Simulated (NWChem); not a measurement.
Polarizability calculation, with input and output: BH$_{2}$Br

System: BH$_{2}$Br, SMILES [H]B([H])Br.
Method: HCTH/93/6-31G*, RKS, COSMO-KS solvent water (NWChem 7.3.0).

The geometry comes from this level: GFN2-xTB.

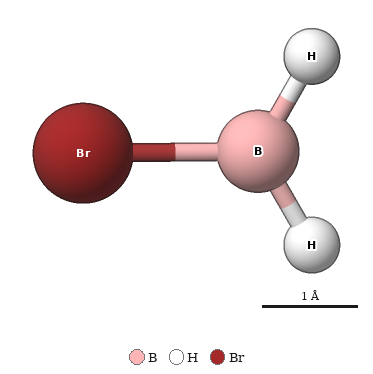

**Figure 1.** The structure (ball-and-stick view, seen at a tilt). Bond lengths as drawn: B–Br 1.84 Å and B–H 1.17 Å.

Input
```
START geom
memory total 2200 mb

GEOMETRY noautosym nocenter noautoz
  B        0.091040       0.150920      -0.000430
  H        1.259830       0.109070       0.015270
  H       -0.490130       1.165750      -0.019120
  Br      -0.860740      -1.425740       0.004280
END

BASIS cartesian
  * library 6-31G*
END

COSMO
  solvent water
  do_cosmo_ks true
END

DFT
  xc hcth
  grid medium
  direct
  maxiter 100
  mulliken
  print low
END

PROPERTY
  response 1 0.0856
END

TASK dft property
```

Run on 1 thread of AMD EPYC (Zen 3), 24 GiB of memory available, shared host.

Run as:
```bash
nwchem geom.nw > geom.out
```

Output
```
Northwest Computational Chemistry Package (NWChem) 7.3.0
             --------------------------------------------------------

           Job information
           ---------------

    nwchem branch   = 7.3.0
    use scalapack   = T
    input           = geom.nw
    prefix          = geom.
    data base       = ./geom.db
    status          = startup
    nproc           =        1

           Memory information
           ------------------

    heap     =     72089600 doubles =      550.0 Mbytes
    stack    =     72089597 doubles =      550.0 Mbytes
    global   =    144179200 doubles =     1100.0 Mbytes (distinct from heap & stack)
    total    =    288358397 doubles =     2200.0 Mbytes
    verify   = yes
    hardfail = no

           Directory information
           ---------------------

  0 permanent = .
  0 scratch   = .

                                NWChem Input Module
                                -------------------

 Scaling coordinates for geometry "geometry" by  1.889725989
 (inverse scale =  0.529177249)

                             Geometry "geometry" -> ""
                             -------------------------

 Output coordinates in angstroms (scale by  1.889725989 to convert to a.u.)

  No.       Tag          Charge          X              Y              Z
 ---- ---------------- ---------- -------------- -------------- --------------
    1 B                    5.0000     0.09104000     0.15092000    -0.00043000
    2 H                    1.0000     1.25983000     0.10907000     0.01527000
    3 H                    1.0000    -0.49013000     1.16575000    -0.01912000
    4 Br                  35.0000    -0.86074000    -1.42574000     0.00428000

      Atomic Mass
      -----------

      B                 11.009310
      H                  1.007825
      Br                79.916500

 Effective nuclear repulsion energy (a.u.)      69.2166764702

            Nuclear Dipole moment (a.u.)
            ----------------------------
        X                 Y               Z
 ---------------- ---------------- ----------------
   -54.6149707960   -90.4639798678     0.2717425972

            XYZ format geometry
            -------------------
     4
 geometry
 B                     0.09104000     0.15092000    -0.00043000
 H                     1.25983000     0.10907000     0.01527000
 H                    -0.49013000     1.16575000    -0.01912000
 Br                   -0.86074000    -1.42574000     0.00428000

 ==============================================================================
                                internuclear distances
 ------------------------------------------------------------------------------
       center one      |      center two      | atomic units |  angstroms
 ------------------------------------------------------------------------------
    2 H                |   1 B                |     2.21031  |     1.16964
    3 H                |   1 B                |     2.21024  |     1.16961
    4 Br               |   1 B                |     3.48026  |     1.84167
 ------------------------------------------------------------------------------
                         number of included internuclear distances:          3
 ==============================================================================

 ==============================================================================
                                 internuclear angles
 ------------------------------------------------------------------------------
        center 1       |       center 2       |       center 3       |  degrees
 ------------------------------------------------------------------------------
    2 H                |   1 B                |   3 H                |   121.86
    2 H                |   1 B                |   4 Br               |   119.06
    3 H                |   1 B                |   4 Br               |   119.08
 ------------------------------------------------------------------------------
                            number of included internuclear angles:          3
 ==============================================================================

 Summary of "ao basis" -> "" (cartesian)
 ------------------------------------------------------------------------------
       Tag                 Description            Shells   Functions and Types
 ---------------- ------------------------------  ------  ---------------------
 *                           6-31G*                   on all atoms

                              NWChem Property Module
                              ----------------------

                                 NWChem DFT Module
                                 -----------------

                      Basis "ao basis" -> "ao basis" (cartesian)
                      -----
  [basis functions not shown]

 Summary of "ao basis" -> "ao basis" (cartesian)
 ------------------------------------------------------------------------------
       Tag                 Description            Shells   Functions and Types
 ---------------- ------------------------------  ------  ---------------------
 B                           6-31G*                  6       15   3s2p1d
 H                           6-31G*                  2        2   2s
 Br                          6-31G*                 12       35   5s4p3d

 in cosmo_initialize ...
 calling solv_data for solv:h2o

 solvent parameters
 solvname_short: h2o
 solvname_long:  water
 dielec:       78.4000

          ---------------
          -cosmo- solvent
          ---------------
 Cosmo: Klamt-Schuurmann, doi: 10.1039/P29930000799
 SES surface, doi: 10.1002/jcc.540151009, ??
 dielectric constant -eps-     =  78.40
 screen = (eps-1)/(eps+1/2)    =   0.98099
 surface charge correction     = scale

  solvent excluded surface
 --------------------------

 ---------- ATOMIC COORDINATES (A.U.) ------------ VDWR(ANG.) --
     1    0.17204065    0.28519745   -0.00081258     2.047
     2    2.38073349    0.20611241    0.02885612     1.300
     3   -0.92621140    2.20294807   -0.03613156     1.300
     4   -1.62656275   -2.69425793    0.00808803     2.160
 number of -cosmo- surface points =      444
 molecular surface =     82.263 angstrom**2
 molecular volume  =     65.179 angstrom**3
 G(cav/disp)       =      1.271 kcal/mol
 -lineq- algorithm             =   0
 solvent radius (ang.)         =   0.500
 atomic radii =
 --------------
    1  5.000  2.047
    2  1.000  1.300
    3  1.000  1.300
    4 35.000  2.160
 ...... end of -cosmo- initialization ......

  Caching 1-el integrals
   Time after variat. SCF:      0.4

     ---------------------------------------------
      Total Density - Mulliken Population Analysis
     ---------------------------------------------

    Atom       Charge   Shell Charges
 -----------   ------   -------------------------------------------------------
    1 B    5     4.75   2.00  0.59  1.07  0.53  0.47  0.09
    2 H    1     1.01   0.50  0.50
    3 H    1     1.01   0.50  0.50
    4 Br  35    35.23   2.00  2.00  6.00  2.00  5.99  1.58  3.90  0.38  1.39  6.97  2.92  0.10
   Time prior to 1st pass:      0.4

           Memory utilization after 1st SCF pass:
           Heap Space remaining (MW):       37.85            37853992
          Stack Space remaining (MW):       72.09            72089156

   convergence    iter        energy       DeltaE   RMS-Dens  Diis-err    time
 ---------------- ----- ----------------- --------- --------- ---------  ------
     COSMO gas phase
 d= 0,ls=0.0,diis     1  -2601.4118744848 -2.67D+03  1.68D-02  2.67D+00     1.0
 d= 0,ls=0.0,diis     2  -2601.3944933300  1.74D-02  2.19D-02  3.27D-01     1.6
 d= 0,ls=0.0,diis     3  -2601.3717020934  2.28D-02  1.33D-02  4.27D-01     2.1
 d= 0,ls=0.0,diis     4  -2601.4498576087 -7.82D-02  1.10D-03  9.81D-03     2.7
 d= 0,ls=0.0,diis     5  -2601.4502685476 -4.11D-04  2.50D-04  1.78D-04     3.2
  Resetting Diis
 d= 0,ls=0.0,diis     6  -2601.4502794071 -1.09D-05  8.70D-05  1.98D-05     3.8
 d= 0,ls=0.0,diis     7  -2601.4502822856 -2.88D-06  2.13D-05  2.63D-07     4.4
 d= 0,ls=0.0,diis     8  -2601.4502822807  4.85D-09  9.99D-06  3.55D-07     4.9

           Memory utilization after 1st SCF pass:
           Heap Space remaining (MW):       37.85            37852192
          Stack Space remaining (MW):       72.09            72089156

   convergence    iter        energy       DeltaE   RMS-Dens  Diis-err    time
 ---------------- ----- ----------------- --------- --------- ---------  ------
     COSMO solvation phase
 d= 0,ls=0.0,diis     1  -2601.4511951889 -9.13D-04  1.00D-03  1.60D-04     5.8
 d= 0,ls=0.0,diis     2  -2601.4512220400 -2.69D-05  3.23D-04  2.64D-04     6.7
 d= 0,ls=0.0,diis     3  -2601.4512707069 -4.87D-05  3.06D-05  6.77D-06     7.5
 d= 0,ls=0.0,diis     4  -2601.4512710014 -2.94D-07  1.26D-05  1.41D-06     8.5
 d= 0,ls=0.0,diis     5  -2601.4512710149 -1.36D-08  2.72D-06  1.06D-08     9.3

         Total DFT energy =    -2601.451271014917
      One electron energy =    -3755.464204666273
           Coulomb energy =     1182.455114606006
    Exchange-Corr. energy =      -97.754018674864
 Nuclear repulsion energy =       69.216676470202

             COSMO energy =        0.095161250011

 Numeric. integr. density =       41.999997299332

     Total iterative time =      8.9s

                                   COSMO solvation results
                                   -----------------------

                 gas phase energy =     -2601.450282280748
                 sol phase energy =     -2601.451271014917
 (electrostatic) solvation energy =         0.000988734169 (    0.62 kcal/mol)

     ---------------------------------------------
      Total Density - Mulliken Population Analysis
     ---------------------------------------------

    Atom       Charge   Shell Charges
 -----------   ------   -------------------------------------------------------
    1 B    5     4.96   1.99  0.58  1.40  0.45  0.44  0.10
    2 H    1     0.97   0.53  0.44
    3 H    1     0.97   0.53  0.44
    4 Br  35    35.10   2.00  1.98  6.00  1.92  5.99  1.61  3.91  0.34  1.21  7.10  2.89  0.15

     -------------------------------------------
      Total Density - Lowdin Population Analysis
     -------------------------------------------

    Atom       Charge   Shell Charges
 -----------   ------   -------------------------------------------------------
    1 B    5     5.24   1.98  0.32  1.26  0.33  0.87  0.49
    2 H    1     0.91   0.49  0.42
    3 H    1     0.92   0.49  0.42
    4 Br  35    34.93   2.00  1.91  5.99  0.78  5.91  0.56  3.49  0.32  1.65  7.82  3.53  0.97
 *** CALLING NEW AORESP DRIVER FOR CLOSED AND OPEN SHELLS ***
 Entering AOResponse driver routine

          ****************
          *** RESPONSE ***
          ****************

          -----------------------------------------------
          Solving response equations for perturbing field
          -----------------------------------------------

 number of frequencies:     1
 frequency in a.u.:  0.8560000E-01
 Perturbing field: electric
 Using El. Dipole Length Gauge

 Setting up CPKS with frequency omega =      0.08560000 a.u.

                            NWChem Dynamic CPHF Module
                            --------------------------

 in cosmo_initialize ...
 calling solv_data for solv:h2o

 solvent parameters
 solvname_short: h2o
 solvname_long:  water
 dielec:       78.4000

          ---------------
          -cosmo- solvent
          ---------------
 Cosmo: Klamt-Schuurmann, doi: 10.1039/P29930000799
 SES surface, doi: 10.1002/jcc.540151009, ??
 dielectric constant -eps-     =  78.40
 screen = (eps-1)/(eps+1/2)    =   0.98099
 surface charge correction     = scale

  solvent excluded surface
 --------------------------

 ---------- ATOMIC COORDINATES (A.U.) ------------ VDWR(ANG.) --
     1    0.17204065    0.28519745   -0.00081258     2.047
     2    2.38073349    0.20611241    0.02885612     1.300
     3   -0.92621140    2.20294807   -0.03613156     1.300
     4   -1.62656275   -2.69425793    0.00808803     2.160
 number of -cosmo- surface points =      444
 molecular surface =     82.263 angstrom**2
 molecular volume  =     65.179 angstrom**3
 G(cav/disp)       =      1.271 kcal/mol
 -lineq- algorithm             =   0
 solvent radius (ang.)         =   0.500
 atomic radii =
 --------------
    1  5.000  2.047
    2  1.000  1.300
    3  1.000  1.300
    4 35.000  2.160
 ...... end of -cosmo- initialization ......

    scftype = RHF
    nclosed =   21
      nopen =    0
  variables =     1386
  num. vecs =        3
  tolerance =   1.0D-04
  max. iter =   50

 SCF residual:    7.0679166668686399E-005

Iterative solution of linear equations
  No. of variables     1386
  No. of equations        3
  Maximum subspace       30
       Convergence  1.0D-04
        Start time     10.3

 ga_lkain filestub:cphf_sol
 ga_lkain filesoln:./geom.cphf_sol

   iter   nsub   residual    time
   ----  ------  --------  ---------
     1      3    6.40D+00      12.2
     2      6    1.45D+00      14.1
     3      9    2.76D-01      16.0
     4     12    4.78D-02      17.9
     5     15    1.32D-02      19.8
     6     18    1.14D-03      21.8
     7     21    3.54D-04      23.7
     8     24    3.99D-05      25.6

 Electric Dipole Response Matrix (nonzero elements):

              1        2        3
    1   28.9812   8.6059   0.0501
    2    8.6059  38.0398  -0.1071
    3    0.0501  -0.1071  17.9530

 ------------------------------------------
 average:        28.32464 + I       0.00000

 DFT Linear Response polarizability / au
 Frequency  =       0.0856000 / au
 Wavelength =     532.2821612 / nm
              X              Y              Z
 -----------------------------------------------
 X      28.9811594      8.6059366      0.0501076
 Y       8.6059370     38.0398239     -0.1070784
 Z       0.0501072     -0.1070791     17.9529503
 -----------------------------------------------
 Eigenvalues =      23.7870753     43.2357332     17.9511250
 Isotropic   =      28.3246445
 Anisotropic =      22.9305476
 -----------------------------------------------

 Magnetic Dipole Response Matrix (nonzero elements):
 Optical rotation tensor Beta

              1        2        3
    1   -0.0080   0.0291  10.9368
    2   -0.0148  -0.0039  -6.6056
    3  -10.2744   6.2072   0.0128

 ------------------------------------------
 average:         0.00031 + I       0.00000

 Principal components and PAS (Real part)
                -12.78681
                 12.76698
                  0.02077
 ------------------------
 average:         0.00031

              1        2        3
    1    0.6055   0.6051   0.5170
    2   -0.3665  -0.3647   0.8560
    3   -0.7065   0.7077  -0.0009
 Exiting AOResponse driver routine

 Task  times  cpu:       25.6s     wall:       25.6s
 Total times  cpu:       25.7s     wall:       25.7s
```

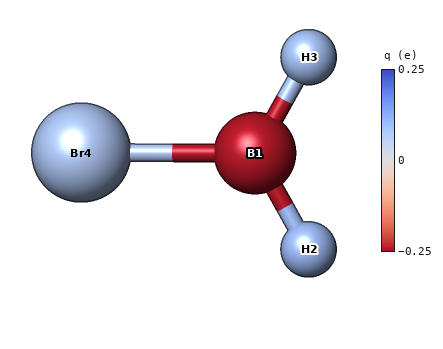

**Figure 2.** Löwdin charges, as the colour of each atom (ball-and-stick view, seen on its broad side; atoms are numbered from 1 in the order of the input). By element: B −0.24, H +0.08 to +0.09 and Br +0.07 e.

Key numbers

| quantity | value |
| --- | --- |
| outcome | converged |
| total energy | −2601.451271 hartree |
| solvation energy | −0.000989 hartree |
| wall time | 26 s |
| peak memory | 0.11 GiB |
